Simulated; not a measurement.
**LaAsRh: a Rh atom hops into a vacancy**

Aim: the barrier for Rh14 to jump 4.38 Å into the empty Rh site beside it, in a 2×2×1 supercell of LaAsRh with one Rh atom removed. The band relaxes its own ends first.

All numbers below are computed with an electronic-structure code (DFT LDA, plane waves, PAW, scalar-relativistic, no spin polarisation).

**1. The system as given**

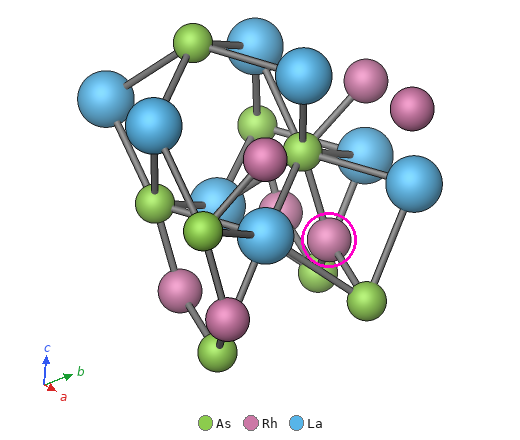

The starting structure, seen slightly off an axis (arsenic green, rhodium pink, lanthanum blue). Each atom of the cell is drawn once, at one copy chosen for all pictures, so bonds across the cell's faces may be missing. Ringed: Rh14.

The empty site lies at (0.01, 6.38, -8.91) Å, and Rh14 starts at (2.14, 6.38, -5.09) Å. All atoms were shaken by about 0.02 Å to break the symmetry.

Its coordinates follow in the input file.

**2. Relaxing the ends and the band**

crystal.atoms is the first end and neb.final_atoms the second, which differs in Rh14 alone.

The input, input.yaml:

```yaml
crystal:
  lattice:
    - [0.0, 8.498754, -2.8e-07]
    - [8.498754, 0.0, -2.8e-07]
    - [2.12468825, 2.12468825, -7.58636014]
  atoms:
    - { symbol: As, position: [0.00643238, 0.00366735, -0.00543826] }
    - { symbol: As, position: [0.38127937, 0.12649503, 0.4981358] }
    - { symbol: Rh, position: [0.08349607, 0.0830028, 0.66883005] }
    - { symbol: Rh, position: [0.45724102, 0.20924602, 0.16747025] }
    - { symbol: La, position: [0.2884637, 0.28721838, 0.83894086] }
    - { symbol: La, position: [0.16519925, 0.41375285, 0.33549941] }
    - { symbol: As, position: [-0.00094343, 0.49761914, -0.00030262] }
    - { symbol: As, position: [0.37459916, 0.62564538, 0.49987901] }
    - { symbol: Rh, position: [0.07932063, 0.58082186, 0.67015158] }
    - { symbol: La, position: [0.28955475, 0.7883353, 0.84169859] }
    - { symbol: La, position: [0.16636147, 0.91530875, 0.34031916] }
    - { symbol: As, position: [0.49801122, -0.0044921, 0.00206324] }
    - { symbol: As, position: [0.8775221, 0.13019301, 0.49437062] }
    - { symbol: Rh, position: [0.58272771, 0.08459068, 0.67104975] }
    - { symbol: Rh, position: [0.95706094, 0.20251827, 0.16994554] }
    - { symbol: La, position: [0.78677521, 0.29128636, 0.83567219] }
    - { symbol: La, position: [0.66139132, 0.41332792, 0.33910708] }
    - { symbol: As, position: [0.50136164, 0.49741931, -0.00105919] }
    - { symbol: As, position: [0.87918711, 0.62582669, 0.49686985] }
    - { symbol: Rh, position: [0.58037029, 0.58276339, 0.67159229] }
    - { symbol: Rh, position: [0.95702257, 0.70667539, 0.1705493] }
    - { symbol: La, position: [0.79043946, 0.78949168, 0.83481912] }
    - { symbol: La, position: [0.66881814, 0.91716165, 0.3344296] }
kpoints:
  mp_grid: { grid: [2, 2, 2] }
magnetization:
  spin_polarized: false
scf:
  occupations: { method: fermi_dirac, width: 0.1 }
hamiltonian:
  pseudopotentials: { kind: paw }
  xc: lda
basis:
  ecutwfc: 420
neb:
  images: 3
  relax_end_points: true
  climbing: true
  f_tol: 0.05
  max_iterations: 40
  order_check: false
  final_atoms:
    - { symbol: As, position: [0.00643238, 0.00366735, -0.00543826] }
    - { symbol: As, position: [0.38127937, 0.12649503, 0.4981358] }
    - { symbol: Rh, position: [0.08349607, 0.0830028, 0.66883005] }
    - { symbol: Rh, position: [0.45724102, 0.20924602, 0.16747025] }
    - { symbol: La, position: [0.2884637, 0.28721838, 0.83894086] }
    - { symbol: La, position: [0.16519925, 0.41375285, 0.33549941] }
    - { symbol: As, position: [-0.00094343, 0.49761914, -0.00030262] }
    - { symbol: As, position: [0.37459916, 0.62564538, 0.49987901] }
    - { symbol: Rh, position: [0.07932063, 0.58082186, 0.67015158] }
    - { symbol: La, position: [0.28955475, 0.7883353, 0.84169859] }
    - { symbol: La, position: [0.16636147, 0.91530875, 0.34031916] }
    - { symbol: As, position: [0.49801122, -0.0044921, 0.00206324] }
    - { symbol: As, position: [0.8775221, 0.13019301, 0.49437062] }
    - { symbol: Rh, position: [0.45655224, -0.29298634, 1.17450982] }
    - { symbol: Rh, position: [0.95706094, 0.20251827, 0.16994554] }
    - { symbol: La, position: [0.78677521, 0.29128636, 0.83567219] }
    - { symbol: La, position: [0.66139132, 0.41332792, 0.33910708] }
    - { symbol: As, position: [0.50136164, 0.49741931, -0.00105919] }
    - { symbol: As, position: [0.87918711, 0.62582669, 0.49686985] }
    - { symbol: Rh, position: [0.58037029, 0.58276339, 0.67159229] }
    - { symbol: Rh, position: [0.95702257, 0.70667539, 0.1705493] }
    - { symbol: La, position: [0.79043946, 0.78949168, 0.83481912] }
    - { symbol: La, position: [0.66881814, 0.91716165, 0.3344296] }
```

Started as:

```bash
$ dft run input.yaml --threads 4 --pin off --max-ram 8192MiB --backend cpu --events-out ev --progress --plain --runs-dir out
```

Standard output, shortened:

```text
Warning: neb: disabling space-group detection — the band's intermediate images generally break the endpoint symmetry, so no spatial operation reduces the k-mesh or symmetrises the density, except that a semilocal band can use its path's symmetry ahead of convergence; time reversal is [...]
Warning: RAYON_NUM_THREADS=4 ignored (pool sized by the plan → 4); use --threads N
[...]
Pseudopotentials: kind: paw
Pseudopotential: As, paw, valence charge 15, recommended cutoff 420 eV (normal), As.paw
Pseudopotential: Rh, paw, valence charge 17, recommended cutoff 420 eV (normal), Rh.paw
Pseudopotential: La, paw, valence charge 11, recommended cutoff 420 eV (normal), La.paw
Functional definition: SPW92
[...]
parallel-image band execution: 3 concurrent image workers
NEB image 0
Crystal: 23 atoms, lattice volume = 547.954 Å³
Basis set: ecut = 420 eV, 10675 PW (Γ)
Bands: 197, of which v1, the nominal top of the filled ones, is band 164 counted from 1 (163 counted from 0)
Symmetry: 1 space group operations
k-points: 8
[...]
SCF iter   1: F=—  HF=-130774.174044 eV  |F-HF|=—  |Δ(HF+E_count)|=         —  Δρ=7.98e-3  dr2=3.08e-1  ethr=1.77e-3  ⟨swp⟩=6.9  Hψ=5677  notcnv=0
[...]
NSCF: frozen V_eff on 8 k-points
NEB image 4
[...]
NSCF: frozen V_eff on 8 k-points
NEB end point (image 0): max|allowed force component| = 4.748e-1 eV/Å (the criterion of neb.relax_end_points is 1.000e-2)
NEB end point (image 4): max|allowed force component| = 4.944e-1 eV/Å (the criterion of neb.relax_end_points is 1.000e-2)
NEB image 0, for its relaxation
[...]
NEB image 0, for its relaxation
[...]
NEB image 0, for its relaxation
[...]
NEB image 0, for its relaxation
SCF iter   1: F=—  HF=-130774.352047 eV  |F-HF|=—  |Δ(HF+E_count)|=         —  Δρ=4.28e-3  dr2=2.22e-1  ethr=1.32e-3  ⟨swp⟩=13.9  Hψ=5740  notcnv=0
[...]
```

**3. The log goes on**

The log, continued, shortened:

```text
SCF iter   2: F=—  HF=-130774.332531 eV  |F-HF|=—  |Δ(HF+E_count)|=   1.95e-2  Δρ=2.20e-3  dr2=7.21e-2  ethr=6.79e-5  ⟨swp⟩=1.8  Hψ=1824  notcnv=0
[...]
NEB image 0, for its relaxation
[...]
NEB image 0, for its relaxation
[...]
NEB image 0
[...]
NSCF: frozen V_eff on 8 k-points
NEB end point (image 0): relaxed in 53 SCF iterations, 0.198272 eV lower, largest move of an atom 0.127 Å; not tested for a saddle point
NEB image 4, for its relaxation
[...]
NEB image 4, for its relaxation
[...]
NEB image 4, for its relaxation
[...]
NEB image 4, for its relaxation
[...]
NEB image 4, for its relaxation
[...]
NEB image 4, for its relaxation
[...]
SCF iter   6: F=—  HF=-130774.324377 eV  |F-HF|=—  |Δ(HF+E_count)|=   4.88e-7  Δρ=7.86e-6  dr2=5.02e-7  ethr=1.28e-9  ⟨swp⟩=2.0  Hψ=2888  notcnv=0
```

**4. The log goes on**

The log, continued, shortened:

```text
SCF iter   7: F=—  HF=-130774.324377 eV  |F-HF|=—  |Δ(HF+E_count)|=   3.56e-7  Δρ=4.48e-6  dr2=1.14e-7  ethr=3.06e-11  ⟨swp⟩=4.4  Hψ=5587  notcnv=0
[...]
NEB image 4, for its relaxation
[...]
NEB image 4
[...]
NSCF: frozen V_eff on 8 k-points
NEB end point (image 4): relaxed in 63 SCF iterations, 0.186677 eV lower, largest move of an atom 0.125 Å; not tested for a saddle point
NEB image 1
[...]
NEB image 2
[...]
NEB image 3
[...]
SCF iter  10: F=-130765.118519 eV  HF=-130765.118519 eV  |F-HF|=4.58e-8  |Δ(HF+E_count)|=   3.08e-8  Δρ=2.14e-6  dr2=6.35e-8  ethr=3.06e-11  ⟨swp⟩=5.0  Hψ=5588  notcnv=0
[...]
NEB iter   1: max|band force component| = 1.836e2 eV/Å  barrier→ = 48.6190 eV  barrier← = 48.6191 eV  Δτ_max = 0.2000 Å  (64 SCF iters)
[...]
NEB iter   5: max|band force component| = 5.400e0 eV/Å  barrier→ = 2.6325 eV  barrier← = 2.6326 eV  Δτ_max = 0.1985 Å  (32 SCF iters)
[...]
  forward barrier  = 1.692778 eV
  backward barrier = 1.692802 eV
  lagrangian_above_aufbau_ev (what the smearing adds, to first order; not taken off the barriers): saddle image -0.196696 eV, end points -0.201043 and -0.201228 eV
  climbing image's point = of an order that was not read
  energies are F+E_penalty+E_count in eV, relative to image 0
  image     s (Å)  Δ vs image 0  max|band force component| (eV/Å)
      0    0.0000      0.000000                                 —
      1    1.0485      0.880738                          1.248e-2
  *   2    2.0970      1.692778                          3.106e-2
      3    3.6312      1.074842                          1.636e-2
      4    5.1654     -0.000024                                 —
  climbing-image geometry (image 2):
  cell:  # Å, volume = 547.9538 Å³
    - [0.0, 8.498754, -2.8e-7]
    - [8.498754, 0.0, -2.8e-7]
    - [2.12468825, 2.12468825, -7.58636014]
  atoms:
    - { symbol: As, position: [-0.0035176750899604623, -0.0030559421301343797, 0.012076075517798957] }
```

**5. More of the same log**

Output, continued:

```text
    - { symbol: As, position: [0.3683832762969055, 0.1292783901305546, 0.49865291692313146] }
    - { symbol: Rh, position: [0.08224906050339262, 0.0874344582444311, 0.6818993743343387] }
    - { symbol: Rh, position: [0.4563245691512662, 0.25483273186025834, 0.16366060291156037] }
    - { symbol: La, position: [0.28748147699637494, 0.2867486847693269, 0.8446003084299127] }
    - { symbol: La, position: [0.16251818147194902, 0.4100175020688226, 0.33993640972859906] }
    - { symbol: As, position: [-0.002640691311253723, 0.4820948172882277, 0.01325090095189229] }
    - { symbol: As, position: [0.3699679820831581, 0.6138696262594299, 0.5082971316840957] }
    - { symbol: Rh, position: [0.0765840026497217, 0.5677190982336567, 0.6730901255033286] }
    - { symbol: La, position: [0.25962398267090464, 0.7835994567874078, 0.8178925141059555] }
[...]
    - { symbol: As, position: [0.8766944072587708, 0.12267814761200574, 0.5116402138205529] }
    - { symbol: Rh, position: [0.54661362756553, -0.1295805026515329, 0.8213351074823346] }
    - { symbol: Rh, position: [0.9515267215553701, 0.19395724770490252, 0.187834455080733] }
    - { symbol: La, position: [0.7954677194960467, 0.2868516645297021, 0.8411712716562281] }
    - { symbol: La, position: [0.6671583877879388, 0.41399422125572916, 0.3319359603637132] }
    - { symbol: As, position: [0.5095421567512891, 0.5346389516838171, -0.025494063464124275] }
    - { symbol: As, position: [0.8734194342949684, 0.613538761183881, 0.49996853828416826] }
    - { symbol: Rh, position: [0.5869897840605282, 0.5961936951074682, 0.6562524597897945] }
    - { symbol: Rh, position: [0.9562279379778157, 0.7021426205883936, 0.17508956094953718] }
    - { symbol: La, position: [0.8344413333959636, 0.7806855564070325, 0.8235822342042647] }
    - { symbol: La, position: [0.6595240417178917, 0.9177449220323314, 0.3612637074072141] }
```

It took 32 min on 4 threads of Arm Neoverse V1, shared host; peak memory 4.1 GiB.

**6. Images and barrier**

Images 0 and 4 are the ends. Energies count from image 0; the path length is the program's own measure over all atoms.

| image | path (Å) | energy (eV) | Rh14 x y z (Å) | band force (eV/Å) |
| --- | --- | --- | --- | --- |
| 0 | 0.000 | 0.0000 | 2.11 6.35 -5.06 | - |
| 1 | 1.048 | 0.8807 | 1.40 6.39 -5.60 | 0.012 |
| 2* | 2.097 | 1.6928 | 0.64 6.39 -6.23 | 0.031 |
| 3 | 3.631 | 1.0748 | 0.18 6.19 -7.57 | 0.016 |
| 4 | 5.165 | 0.0000 | -0.05 6.40 -8.92 | - |

The star marks the climbing image.

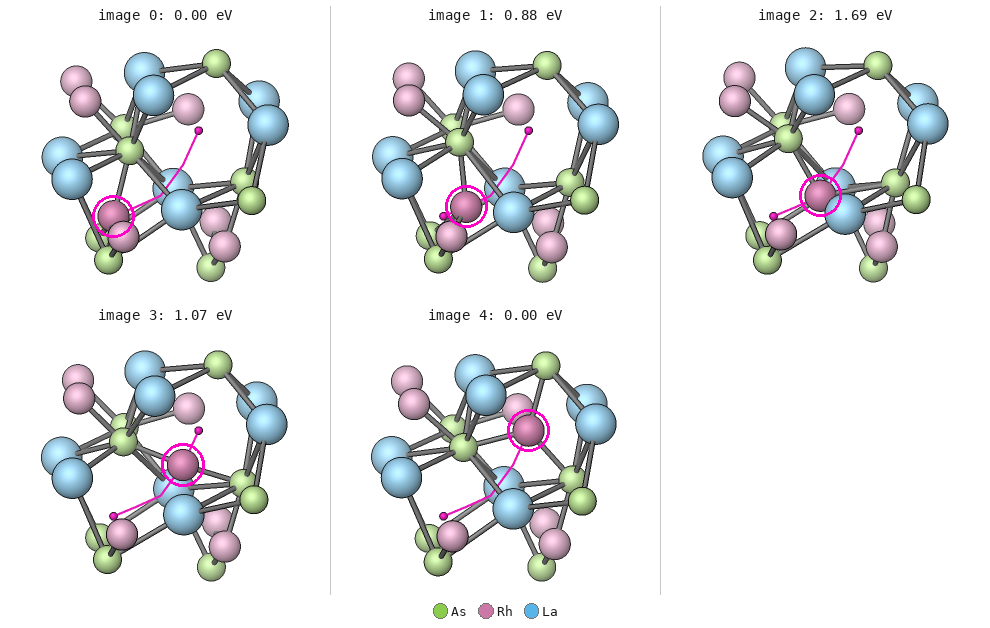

Snapshots along the band, viewed from a free direction. Ringed: Rh14. The magenta line is the track of the ringed atom over the whole band, with dots at its ends. Each atom of the cell is drawn once, at one copy chosen for all pictures, so bonds across the cell's faces may be missing; the others are paled. Sticks join atoms closer than a bonding distance in each image.

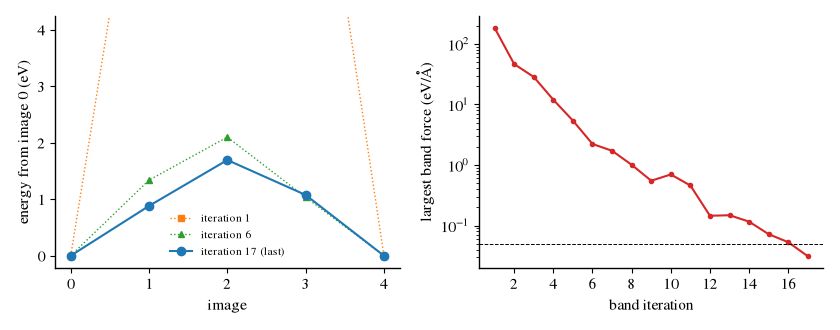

Left: energy of each image for early iterations and the last one (lines only join the points; early values far above the last band run off the scale). Right: the largest band force by iteration, with the threshold dashed.

The top of the band by iteration:

```
iteration  highest image above image 0 (eV)  largest band force (eV/Å)
        1                           48.6190                    183.560
        3                            8.1709                     28.448
        5                            2.6325                      5.400
        7                            1.9580                      1.716
        9                            1.6739                      0.549
       11                            1.6712                      0.458
       13                            1.7122                      0.148
       15                            1.6976                      0.072
       17                            1.6928                      0.031
```

The band as a trajectory file:

```xyz
23
Lattice="0.000 8.499 0.000 8.499 0.000 0.000 2.125 2.125 -7.586" Properties=species:S:1:pos:R:3 pbc="T T T" image=0 dE=0.0000
As   -0.039   -0.022   -0.018
As    2.113    4.242   -3.792
Rh    2.085    2.143   -5.107
Rh    2.137    4.248   -1.323
La    4.223    4.217   -6.349
La    4.185    2.117   -2.539
As    4.276   -0.015   -0.027
As    6.369    4.221   -3.917
Rh    6.393    2.078   -5.126
La    8.521    4.262   -6.278
La    8.547    2.113   -2.530
As    0.066    4.248    0.027
As    2.113    8.506   -3.800
Rh    2.111    6.353   -5.062
Rh    2.118    8.508   -1.257
La    4.244    8.528   -6.343
La    4.205    6.391   -2.613
As    4.178    4.248    0.065
As    6.369    8.521   -3.781
Rh    6.357    6.411   -5.014
Rh    6.368    8.514   -1.310
La    8.501    8.506   -6.262
La    8.553    6.398   -2.555
23
Lattice="0.000 8.499 0.000 8.499 0.000 0.000 2.125 2.125 -7.586" Properties=species:S:1:pos:R:3 pbc="T T T" image=1 dE=0.8807
As   -0.016   -0.006   -0.040
As    2.128    4.264   -3.824
Rh    2.155    2.140   -5.099
Rh    2.370    4.256   -1.302
La    4.224    4.238   -6.368
La    4.185    2.115   -2.566
As    4.177    0.000   -0.066
As    6.329    4.210   -3.855
Rh    6.300    2.083   -5.114
La    8.442    4.112   -6.228
La    8.563    2.081   -2.557
As    0.158    4.253   -0.275
As    2.122    8.461   -3.892
Rh    1.396    6.393   -5.605
Rh    2.063    8.477   -1.390
La    4.233    8.534   -6.361
La    4.228    6.393   -2.541
As    4.328    4.272    0.139
As    6.300    8.513   -3.772
Rh    6.457    6.391   -4.960
Rh    6.358    8.498   -1.304
La    8.427    8.663   -6.261
La    8.535    6.394   -2.626
23
Lattice="0.000 8.499 0.000 8.499 0.000 0.000 2.125 2.125 -7.586" Properties=species:S:1:pos:R:3 pbc="T T T" image=2 dE=1.6928
As    0.000   -0.004   -0.092
As    2.158    4.190   -3.783
Rh    2.192    2.148   -5.173
Rh    2.513    4.226   -1.242
La    4.232    4.238   -6.407
La    4.207    2.103   -2.579
As    4.125    0.006   -0.101
As    6.297    4.224   -3.856
Rh    6.255    2.081   -5.106
La    8.397    3.944   -6.205
La    8.528    2.095   -2.561
As    0.233    4.288   -0.385
As    2.130    8.538   -3.881
Rh    0.644    6.391   -6.231
Rh    2.047    8.486   -1.425
La    4.225    8.548   -6.381
La    4.224    6.375   -2.518
As    4.490    4.276    0.193
As    6.277    8.485   -3.793
Rh    6.461    6.383   -4.979
Rh    6.339    8.499   -1.328
La    8.385    8.842   -6.248
La    8.567    6.373   -2.741
23
Lattice="0.000 8.499 0.000 8.499 0.000 0.000 2.125 2.125 -7.586" Properties=species:S:1:pos:R:3 pbc="T T T" image=3 dE=1.0748
As   -0.038   -0.032   -0.070
As    2.164    4.190   -3.808
Rh    2.159    2.142   -5.178
Rh    2.390    4.209   -1.384
La    4.229    4.169   -6.398
La    4.237    2.125   -2.547
As    4.213   -0.049   -0.083
As    6.297    4.245   -3.882
Rh    6.309    2.102   -5.128
La    8.428    4.003   -6.163
La    8.497    2.121   -2.513
As    0.360    4.402   -0.208
As    2.108    8.568   -3.799
Rh    0.183    6.192   -7.574
Rh    2.068    8.522   -1.316
La    4.255    8.622   -6.318
La    4.271    6.397   -2.556
As    4.197    4.337    0.149
As    6.356    8.509   -3.804
Rh    6.353    6.394   -5.011
Rh    6.356    8.481   -1.345
La    8.457    8.640   -6.233
La    8.543    6.447   -2.609
23
Lattice="0.000 8.499 0.000 8.499 0.000 0.000 2.125 2.125 -7.586" Properties=species:S:1:pos:R:3 pbc="T T T" image=4 dE=0.0000
As   -0.013   -0.005    0.000
As    2.117    4.186   -3.730
Rh    2.117    2.143   -5.117
Rh    2.156    4.235   -1.220
La    4.261    4.209   -6.405
La    4.271    2.125   -2.551
As    4.249   -0.009   -0.008
As    6.356    4.280   -3.822
Rh    6.378    2.122   -5.051
La    8.485    4.191   -6.334
La    8.461    2.105   -2.557
As   -0.035    4.248   -0.125
As    2.117    8.571   -3.768
Rh   -0.053    6.399   -8.921
Rh    2.097    8.489   -1.272
La    4.266    8.558   -6.349
La    4.252    6.381   -2.472
As    4.266    4.249    0.011
As    6.349    8.464   -3.811
Rh    6.385    6.372   -5.104
Rh    6.386    8.466   -1.313
La    8.482    8.553   -6.326
La    8.506    6.402   -2.486
```

**7. Summary of results**

```
                    quantity                                                                   value
      relaxation of the ends  0.198 eV lower, moves up to 0.13 Å; 0.187 eV lower, moves up to 0.12 Å
            barrier forwards                                                                 1.69 eV
           barrier backwards                                                                 1.69 eV
second end relative to first                                                                0.000 eV
               highest image                                                   2 of 0 to 4, climbing
             band iterations                                                                      17
```

In words: Along this path the system climbs 1.69 eV from the first end (65 kT at 300 K); with a typical attempt rate of 10^13 per second that is roughly 10^-15 events a second. The ends differ by 1 meV at most. The input switches the test of curvatures off, so the top was not shown to be a first-order saddle. The cell of 23 atoms is small, so the barrier is not converged with size.
